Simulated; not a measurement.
## Run report: Cs₂KAlF₆, single-point calculation

- system: Cs₂KAlF₆ (10 atoms in the cell)
- method: DFT PBEsol, scalar-relativistic, plane waves, PAW, no spin polarisation

The structure derives from a Materials Project entry.

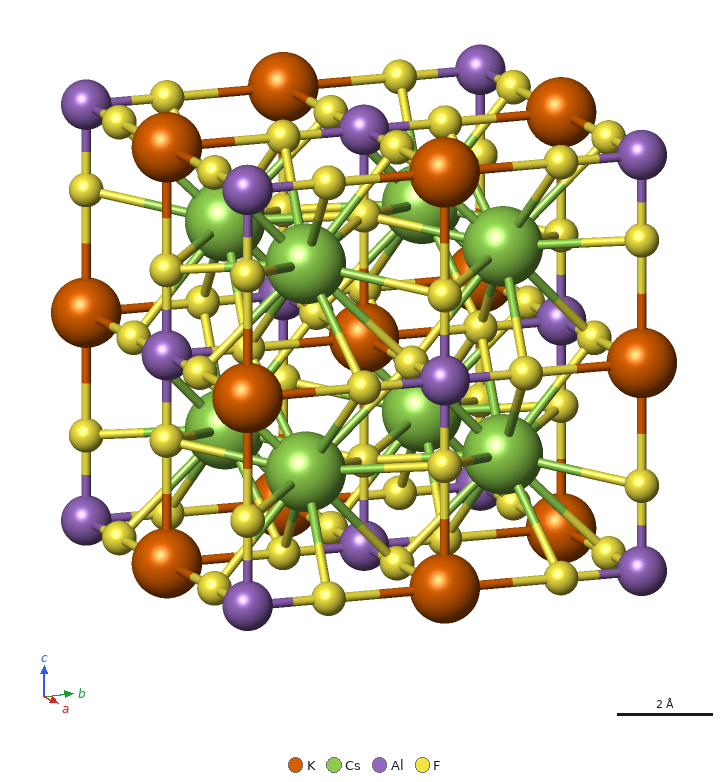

**Figure 1.** The input geometry (ball-and-stick view of the cell 4 times as large as that of the calculation, set on its symmetry axes, seen slightly off an axis).

### Summary

- outcome: converged
- space group (tolerance 0.01 Å): Fm-3m (225)
- electrons treated: 72
- free energy: −18029.9330 eV
- Fermi energy: 5.305 eV
- gap on the k-point mesh: 6.51 eV
- largest force (length of the vector): 0.153 eV/Å
- hardware: 2 threads of Arm Neoverse N1, 98 GiB of memory available, shared host
- wall time: 9.1 s (CPU time 17 s)
- peak memory: 0.52 GiB

### The input
```yaml
crystal:
  lattice:
    - [0.0, 4.521614264, 4.521614264]
    - [4.521614264, 0.0, 4.521614264]
    - [4.521614264, 4.521614264, 0.0]
  atoms:
    - { symbol: K, position: [0.5, 0.5, 0.5] }
    - { symbol: Cs, position: [0.25, 0.25, 0.25] }
    - { symbol: Cs, position: [0.75, 0.75, 0.75] }
    - { symbol: Al, position: [0.0, 0.0, 0.0] }
    - { symbol: F, position: [0.20502619, 0.20502619, 0.79497382] }
    - { symbol: F, position: [0.20502619, 0.79497382, 0.79497382] }
    - { symbol: F, position: [0.79497382, 0.79497382, 0.20502618] }
    - { symbol: F, position: [0.20502618, 0.79497382, 0.20502618] }
    - { symbol: F, position: [0.79497382, 0.20502619, 0.79497382] }
    - { symbol: F, position: [0.79497382, 0.20502618, 0.20502618] }
basis:
  ecutwfc: 420
  fft_grid_basis: typed
kpoints:
  mp_grid: { grid: [6, 6, 6] }
hamiltonian:
  xc: pbesol
  pseudopotentials: { kind: paw }
scf:
  occupations: { method: gaussian, width: 0.05 }
  n_extra_bands: 10
output:
  forces: true
  stress: false
  eigenvalues: true
  bader: false
  write_density: false
  volumetric_format: npy
  band_densities:
    - { e_range: [-3.86, -3.25] }
    - { e_range: [3.25, 3.86] }
    - { e_range: [-4.01, -3.23] }
    - { e_range: [-5.14, -4.36] }
    - { e_range: [-5.85, -5.41] }
    - { e_range: [-7.18, -6.89] }
  dos:
    e_range: [-30, 8]
    de: 0.02
    method: { smearing: { sigma: 0.03, scheme: gaussian } }
    projected: { site_lists: { Al: [Al], Cs: [Cs], F: [F], K: [K] } }
checkpoint:
  read: start.run
  write: ck
  compress: false
  write_wavefunctions: false
  write_every: 100000
```

Launch command:
```bash
dft run input.yaml --threads 2 --pin off --max-ram 4096MiB --backend cpu --events-out ev --progress --plain --runs-dir out
```

### Output
```
scf.n_extra_bands = 10 over 36 filled bands (N_el = 72.0): the run solves 46 bands
Engine: dft, aarch64-unknown-linux-gnu
Pseudopotentials: kind: paw
Pseudopotential: K, paw, valence charge 9, recommended cutoff 420 eV (normal), K.paw
Pseudopotential: Cs, paw, valence charge 9, recommended cutoff 420 eV (normal), Cs.paw
Pseudopotential: Al, paw, valence charge 3, recommended cutoff 420 eV (normal), Al.paw
Pseudopotential: F, paw, valence charge 7, recommended cutoff 420 eV (normal), F.paw
Functional definition: PBEsol
  exchange = pbesol_x
  correlation = pbesol_c
Crystal: 10 atoms, lattice volume = 184.889 Å³
Basis set: ecut = 420 eV, 3695 PW (Γ), exchange–correlation on 90×90×90 points (8 copies of the dense FFT grid, shifted against one another)
Bands: 46, of which v1, the nominal top of the filled ones, is band 36 counted from 1 (35 counted from 0)
Symmetry: 48 space group operations
Space group: Fm-3m (ITA 225), of the structure as read, at distance tolerance 5.7e-5 Å
k-points: 16 of 216
Non-local potential: K, projectors of the file, l = 0: 3, l = 1: 2, l = 2: 2
Non-local potential: Cs, projectors of the file, l = 0: 3, l = 1: 2, l = 2: 2, l = 3: 2
Non-local potential: Al, projectors of the file, l = 0: 2, l = 1: 2, l = 2: 1
Non-local potential: F, projectors of the file, l = 0: 2, l = 1: 2, l = 2: 1
PAW form: soft (Blöchl's): semilocal exchange-correlation on the pseudo side does not see the compensation charge
PAW frozen core: K, regenerated for the run's functional, and the local potential with it (the file was generated under x = pbe(κ = 0.804, μ = 0.2195149727645171), c = pbe(β = 0.06672455060314922))
PAW frozen core: Cs, regenerated for the run's functional, and the local potential with it (the file was generated under x = pbe(κ = 0.804, μ = 0.2195149727645171), c = pbe(β = 0.06672455060314922))
PAW frozen core: Al, regenerated for the run's functional, and the local potential with it (the file was generated under x = pbe(κ = 0.804, μ = 0.2195149727645171), c = pbe(β = 0.06672455060314922))
PAW frozen core: F, regenerated for the run's functional, and the local potential with it (the file was generated under x = pbe(κ = 0.804, μ = 0.2195149727645171), c = pbe(β = 0.06672455060314922))
PAW one-centre angular grid: K, 110 points (default); XC on 64 Gauss nodes
PAW one-centre angular grid: Cs, 194 points (default); XC on 64 Gauss nodes
PAW one-centre angular grid: Al, 110 points (default); XC on 64 Gauss nodes
PAW one-centre angular grid: F, 110 points (default); XC on 64 Gauss nodes
Initial density: read from a saved state, or passed on in memory by an earlier SCF of this step, an earlier step, the calling program or the single point that the run made first
Stability of the state it starts from, as read at its close in the unpolarized treatment: not read negative (Ritz values of 1 − χ₀K, real part plus size of imaginary part, from 0.93 to 2.8, by its mixing steps under the symmetry group of the SCF that read it)
Initial wavefunctions: pseudopotential atomic-orbital guess
Functional: x = pbesol(κ = 0.804, μ = 0.12345679012345678), c = pbesol(β = 0.046)
iter 1 solved again at ethr=1.55e-7 eV; its pass at ethr=3.10e-3 eV (dr2=1.12e-4 eV) is discarded
SCF iter   1: F=—  HF=-18029.932892 eV  |F-HF|=—  |Δ(HF+E_count)|=         —  Δρ=2.38e-6  dr2=1.37e-8  ethr=1.55e-7  ⟨swp⟩=2.9  Hψ=5627  notcnv=0
eigensolver tolerance schedule: the retry pair's looser diagonalisation over-reported the residual by 8164.95 of it (diagonalisation noise at 0.69 of the residual, at the tolerance the schedule requests for it); recorded, not acted on — ethr = c·dr2/N_el stays at c = 1.0e-1
preconditioner: auto → Resta (q_TF=auto, 2.331 Å⁻¹)  ε∞=3.1  [insulator: Δε(μ)=6.512 eV  Ē_g=15.885 eV  σ=0.050 eV  W_gap=1.00  n_scr=50 (ndim 8)  ℏωp=22.8 eV  f_vac=0.048  D(μ)=0.00/eV (n_scr^D=0)  ε∞_Penn≈3.1]
SCF iter   2: F=—  HF=-18029.933003 eV  |F-HF|=—  |Δ(HF+E_count)|=   1.10e-4  Δρ=1.69e-6  dr2=6.44e-9  ethr=1.90e-11  ⟨swp⟩=8.0  Hψ=3170  notcnv=0
SCF iter   3: F=-18029.933003 eV  HF=-18029.933003 eV  |F-HF|=2.96e-9  |Δ(HF+E_count)|=   1.16e-8  Δρ=1.99e-6  dr2=4.44e-9  ethr=8.95e-12  ⟨swp⟩=1.0  Hψ=2092  notcnv=0
SCF 1 converged in 3 iterations: F = -18029.933003 eV  dr2 = 4.44e-9
  greatest PAW one-centre occupation: 0.987 electrons in one spin orbital (limit 2), on the K atom at site 0 (counted from 0), in its partial waves of l = 0
SCF converged after 3 iterations
Free energy (F): -18029.933003 eV
Harris-Foulkes:  -18029.933003 eV  (|F-HF|=2.96e-9)
Internal energy: -18029.933003 eV  (E = F + TS)
E sigma→0 (E₀):  -18029.933003 eV
Fermi energy:    5.304875 eV
--- Per-component energies (eV) ---
  E_band       = -365.623114
  E_kinetic    = 1805.783752
  E_local      = -4923.656978  (includes V_loc(G=0)·N_el)
  E_nonlocal   = 526.568372
  E_hartree    = 1878.066572
  E_xc         = -994.534712
  E_vxc        = -1059.484020  (∫ρ·V_xc dr)
  E_paw        = -12345.123047  (= ΣΔE_a)
  E_vpaw       = -470.975585  (= ΣTr[D̂ρ^β])
  E_aug_tail   = 0.012314  (compensation charges beyond the density's cutoff)
  E_ewald      = -3977.719275
  E_core_change = 0.670000  (= ΣΔE_core)
  E_smearing   = -0.000000  (= −TS)
  E_closure    = 0.000000  (closes the sum)
  Σ components = -18029.933003   (vs F -18029.933003, Δ=0.00e0)
--- Forces (eV/Å), atoms counted from 1 ---
  atom   1  K      0.00000000    -0.00000000    -0.00000000
  atom   2  Cs     0.00000000     0.00000000    -0.00000000
  atom   3  Cs     0.00000000    -0.00000000     0.00000000
  atom   4  Al    -0.00000000     0.00000000    -0.00000000
  atom   5  F      0.00000000    -0.00000000    -0.15328648
  atom   6  F      0.15328648    -0.00000000    -0.00000000
  atom   7  F      0.00000000    -0.00000000     0.15328648
  atom   8  F     -0.00000000    -0.15328648     0.00000000
  atom   9  F      0.00000000     0.15328648    -0.00000000
  atom  10  F     -0.15328648     0.00000000    -0.00000000
  max |Σ_I F_I| component: 8.34e-17 eV/Å
--- Band table (eV; the first three rows and the last of 16) ---
  k-point 0: bands = ["-24.0785", "-18.0672", "-17.4561", "-17.4561", "-17.4561", "-17.2156", "-17.2156", "-15.5547", "-15.5532", "-7.6832", "-7.6832", "-7.6832", "-2.9268", "-2.9268", "-2.9268", "-2.4881", "-2.4881", "-2.4881", "-1.8414", "-0.1317", "-0.1317", "-0.1317", "0.7697", "0.7697", "0.8907", "0.8907", "0.8907", "1.4517", "1.4517", "1.4517", "1.6948", "1.6948", "1.6948", "2.0485", "2.0485", "2.0485", "8.5609", "9.9804", "9.9804", "10.7993", "10.7993", "10.7993", "11.7745", "11.7745", "11.7745", "14.2344"]
  k-point 1: bands = ["-24.0784", "-18.0606", "-17.4598", "-17.4536", "-17.4536", "-17.2187", "-17.2187", "-15.5587", "-15.5577", "-7.6855", "-7.6814", "-7.6814", "-2.8798", "-2.8798", "-2.8263", "-2.4939", "-2.4939", "-2.4642", "-1.7819", "-0.2134", "-0.1785", "-0.1785", "0.7562", "0.8045", "0.8045", "0.8383", "0.8383", "1.4415", "1.4415", "1.4644", "1.5928", "1.6787", "1.6787", "2.0346", "2.0369", "2.0369", "8.8808", "10.1806", "10.1806", "10.7577", "10.9435", "10.9435", "11.7653", "11.7653", "11.8852", "13.5996"]
  k-point 2: bands = ["-24.0782", "-18.0471", "-17.4678", "-17.4483", "-17.4483", "-17.2251", "-17.2251", "-15.5692", "-15.5641", "-7.6903", "-7.6777", "-7.6777", "-2.7604", "-2.7604", "-2.5957", "-2.5294", "-2.5294", "-2.4016", "-1.6683", "-0.4010", "-0.2651", "-0.2651", "0.4677", "0.7176", "0.7176", "0.8856", "0.8856", "1.4065", "1.4065", "1.4076", "1.4916", "1.6584", "1.6584", "2.0042", "2.0113", "2.0113", "9.6493", "10.7184", "10.7184", "10.7534", "11.2839", "11.2839", "11.6961", "11.6961", "11.8918", "12.7962"]
  k-point 15: bands = ["-24.0780", "-18.0206", "-17.4780", "-17.4662", "-17.4525", "-17.2225", "-17.2185", "-15.5787", "-15.5741", "-7.6837", "-7.6795", "-7.6744", "-2.6991", "-2.6222", "-2.6053", "-2.4505", "-2.3302", "-2.2367", "-1.6982", "-0.3997", "-0.2916", "-0.2767", "0.2719", "0.4398", "0.5466", "0.6904", "0.8375", "1.3488", "1.4046", "1.4404", "1.4748", "1.6181", "1.6334", "1.9087", "1.9599", "2.0206", "10.5556", "10.6176", "10.6238", "11.0732", "11.3543", "11.6002", "11.8555", "12.1690", "12.4962", "12.5918"]
--- Band densities, each state counted as filled ---
  window                                       electrons  max residual (eV)  cut levels
  e_range: [-3.86, -3.25]                      13.018519             1.5e-6           0
  e_range: [3.25, 3.86]                         0.138889             6.2e-5           0
  e_range: [-4.01, -3.23]                      18.000000             1.5e-6           0
  e_range: [-5.14, -4.36]                      10.000000             2.0e-6           0
  e_range: [-5.85, -5.41]                       6.000000             1.2e-6           0
  e_range: [-7.18, -6.89]                       2.000000             5.6e-7           0
```

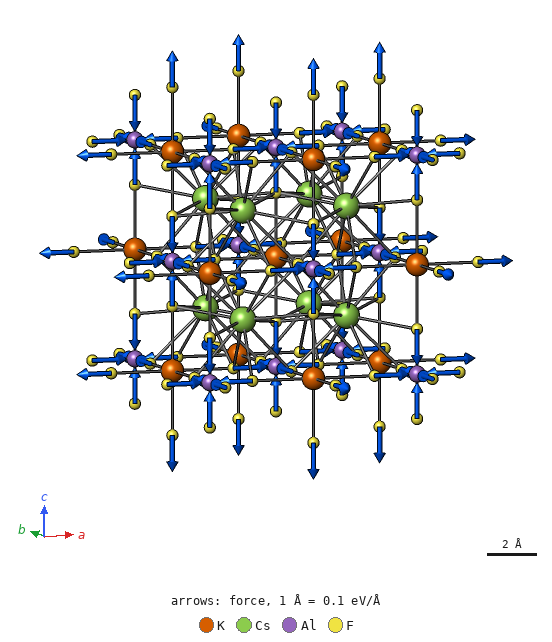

**Figure 2.** Forces on the atoms as blue arrows (ball-and-stick view of the cell 4 times as large as that of the calculation, set on its symmetry axes, seen slightly off an axis; bonded neighbours outside the cell are drawn too). The largest act on all 6 F atoms (0.15 eV/Å). Atoms are counted from 1 in the order of the input and aren't labelled in the picture. The geometry is not a stationary point of this energy.

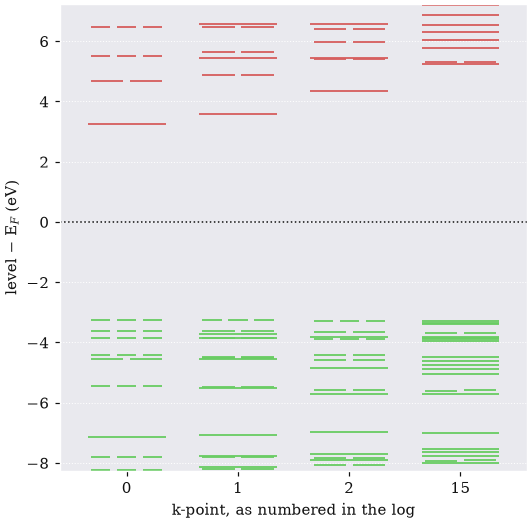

**Figure 3.** Kohn–Sham levels near the Fermi level (dotted) at the few k-points that the log prints; levels within 0.02 eV of each other stand side by side. Among these points the highest filled and lowest empty levels are 6.51 eV apart, which is the gap on the mesh.
